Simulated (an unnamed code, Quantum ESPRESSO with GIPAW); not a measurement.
# 19F NMR parameters across crystals

All values are calculated: GIPAW with PBEsol, plane-wave PAW files from pslibrary 1.0.0 recipes, without spin-orbit coupling and without the macroscopic shape term, which differs by a few ppm between crystals (Quantum ESPRESSO with GIPAW, a patched development version). 

Some cells are computed entries of the Materials Project and may be hypothetical forms.

One F site from each crystal (a cation's neighbours lie within 1.2 to 1.3 times its shortest bond, with room for larger anions, an anion's are the cations that count it, and covalent partners count by their radii):

| crystal | space group | surroundings | neighbours | mean bond (Å) | σ_iso (ppm) | span (ppm) |
| --- | --- | --- | --- | --- | --- | --- |
| BeF2 | I-43m | bound to Be2 | 2 | 1.549 | 360.1 | 57.3 |
| Li3AlF6 | Fm-3m | bound to AlLi5 | 6 | 2.351 | 314.9 | 45.5 |
| KBF4 | Pnma | bound to BK3 | 4 | 2.694 | 304.9 | 73.4 |
| LiCaAlF6 | P-31c | bound to AlLiCa | 3 | 2.028 | 290.1 | 103.6 |
| CaAlF5 | C2/c | bound to AlCa | 2 | 1.978 | 282.7 | 171.8 |
| KCaF3 | P2_1/m | bound to Ca2K3 | 5 | 2.675 | 236.6 | 189.9 |
| NaAsF6 | Fm-3m | bound to AsNa | 2 | 1.992 | 169.4 | 312.9 |
| NaAsF6 | R-3 | bound to AsNa | 2 | 2.027 | 152.9 | 314.5 |
| LiAsF6 | R-3 | bound to AsLi | 2 | 1.880 | 146.8 | 308.8 |
| CBrF3 | P2_1/c | bound to C | 1 | 1.337 | 144.9 | 174.7 |
| KAsF6 | R-3 | bound to AsK2 | 3 | 2.522 | 137.6 | 317.3 |
| CsBrF6 | R-3 | bound to BrCs2 | 3 | 2.737 | -24.8 | 359.9 |

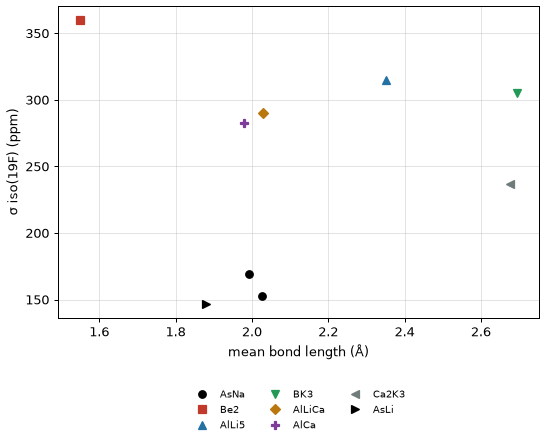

σ_iso against mean bond length, by kind of first shell.

Ranges by kind of site: AsNa: 152.9 to 169.4 ppm (2 sites).

**Question.** Estimate the values for two more sites:

| crystal | space group | surroundings | neighbours | mean bond (Å) |
| --- | --- | --- | --- | --- |
| C2HF | C2/c | bound to C | 1 | 1.343 |
| CF4 | C2/c | bound to C | 1 | 1.335 |

Calculated:

| crystal | space group | surroundings | neighbours | mean bond (Å) | σ_iso (ppm) | span (ppm) |
| --- | --- | --- | --- | --- | --- | --- |
| C2HF | C2/c | bound to C | 1 | 1.343 | 304.4 | 209.6 |
| CF4 | C2/c | bound to C | 1 | 1.335 | 201.5 | 167.0 |

C2HF (C2/c) differs by 159.5 ppm from the one listed site of the same kind. CF4 (C2/c) differs by 56.6 ppm from the one listed site of the same kind.

Measured cost of this study's runs, whether or not they are used above (PBEsol), on shared hosts:

| program | run | formula | atoms | k-mesh | cutoff | hardware | runs | wall time |
| --- | --- | --- | --- | --- | --- | --- | --- | --- |
| unnamed code | SCF and fields at the nuclei | various | 8 to 24 | 3×2×3 to 4×4×4 | 420 eV | 4 threads of Arm Neoverse V1 | 9 | 1.1 to 5.9 s each |
| unnamed code | SCF and fields at the nuclei | CF4; NaAsF6 | 8 to 10 | 4×4×4 to 5×5×3 | 420 eV | 4 threads of Arm Neoverse V2 | 2 | 1.3 to 1.6 s each |
| unnamed code | SCF and fields at the nuclei | CBrF3 | 20 | 3×3×3 | 420 eV | 8 threads of Arm Neoverse N1 | 1 | 4.8 s |
| unnamed code | SCF and fields at the nuclei | BeF2 | 18 | 3×3×3 | 420 eV | 4 threads of Arm Neoverse N1 | 1 | 6.2 s |
| unnamed code | SCF and fields at the nuclei | NaAsF6 | 8 | 4×4×4 | 420 eV | 4 threads of AMD EPYC 9R45 (Zen 5) | 1 | 6.2 s |

Each time is that of one step. Some steps read the files of earlier runs, which need not all be listed here.

[Hosts, paths, dates, database ids (printed as entryN), source tags and the programs' standing remarks are cut or masked in the printed files.]

[This study's Quantum ESPRESSO runs used a patched development version (8.0dev).]
